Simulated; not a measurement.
# Which transitions make the dielectric constant of BP?

BP, cubic, space group F4̄3m (No. 216); a = 4.538 Å. The run used PBE, for independent particles, on a mesh of 12 × 12 × 12 k-points, with Gaussian lines of 0.25 eV full width.

By the Kramers–Kronig relation, ε₂ at all energies fixes ε₁ at zero, which with the ions held still is ε∞.

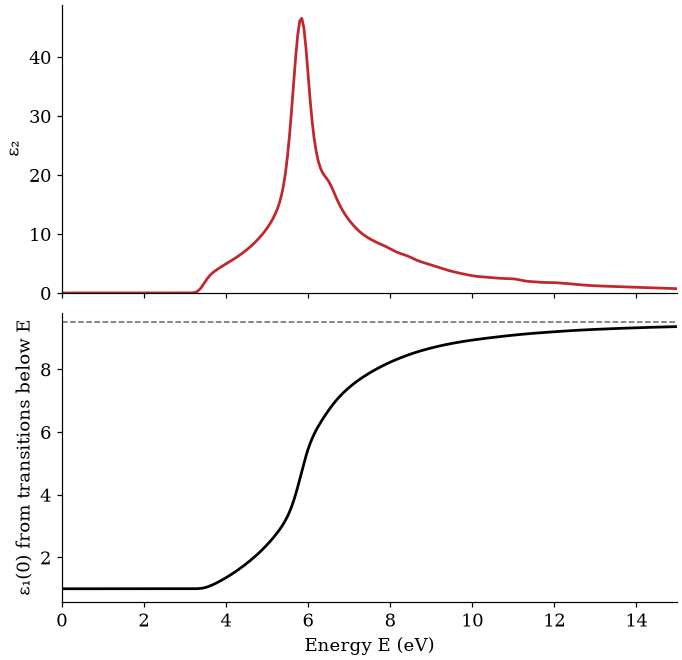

The lower curve adds up the transitions by ε₁(0) = 1 + (2/π) ∫ ε₂(E)/E dE, from zero to the energy on the axis. The dashed line marks where the run's own curve of ε₁ starts, 9.49. Half of what exceeds 1 is reached at 6.0 eV; transitions above 8 eV add 1.27. The integral ends at 9.36, so a small part comes from transitions beyond the plot. Weighted with E instead of 1/E, the same integral counts electrons: up to 15 eV it comes to 6.2 electrons for each BP.

Local fields, left out here, as a rule lower ε∞. Excitons are missing, so measured absorption is stronger near its onset. Since PBE tends to underestimate gaps, a measured ε∞ is probably lower.

Values given without a source come from calculations.

Run time: 2.8 s on 4 threads of Arm Neoverse V2, shared host (SCF and optical response, PBE, BP, 2 atoms, k-mesh 8×8×8, cutoff 420 eV, dense mesh 12×12×12).
